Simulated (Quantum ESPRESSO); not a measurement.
# Se: infrared lines

Selenium (Se) in the trigonal space group P3₁21, a = 3.940 Å and c = 5.120 Å. The modes were computed with LDA in Quantum ESPRESSO (a plane-wave cutoff of 544 eV and 6 × 6 × 6 k-points), at the computed lattice constants. Each line is drawn with a width of 4 cm⁻¹, chosen for the plot; the lines are those of transverse modes, and the longitudinal ones of polar modes lie higher.

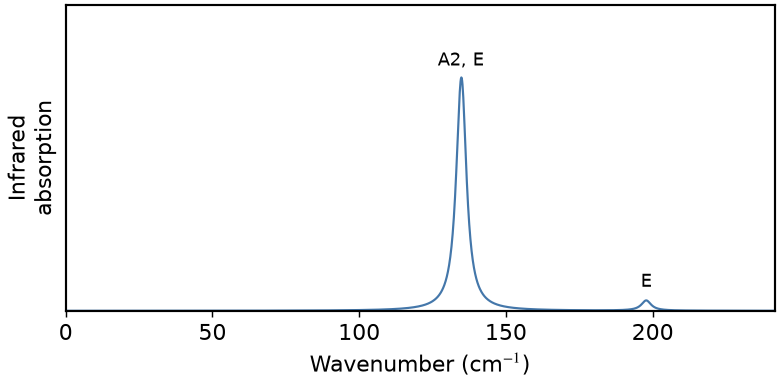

The primitive cell has three atoms, so there are 6 optical modes at the zone centre; they fall on four frequencies. The strongest infrared line is the E one at 135.0 cm⁻¹.

| frequency (cm⁻¹) | modes | symmetry | infrared (strongest = 100) |
| --- | --- | --- | --- |
| 134.2 | 1 | A2 | 34 |
| 135.0 | 2 | E | 100 |
| 175.3 | 1 | A1 | 0 |
| 197.8 | 2 | E | 5.7 |

Wall times in the study that this comes from, which may hold more runs than are used here (LDA, Se, 3 atoms, k-mesh 6×6×6, cutoff 40 Ry), on shared hosts:

| program | run | q-mesh | hardware | wall time |
| --- | --- | --- | --- | --- |
| Quantum ESPRESSO's pw.x | SCF | – | 4 MPI ranks of Arm Neoverse V2 | 5.3 s |
| Quantum ESPRESSO's ph.x | phonons by linear response | 3×3×2 | 4 MPI ranks of Arm Neoverse V2 | 55 min |
| Quantum ESPRESSO's dynmat.x | zone-centre modes, IR and Raman | – | 1 thread of Arm Neoverse V2 | 0.47 s |

Each time is that of one step. Some steps read the files of earlier runs, which need not all be listed here.

[This study's Quantum ESPRESSO runs used version 7.5.]
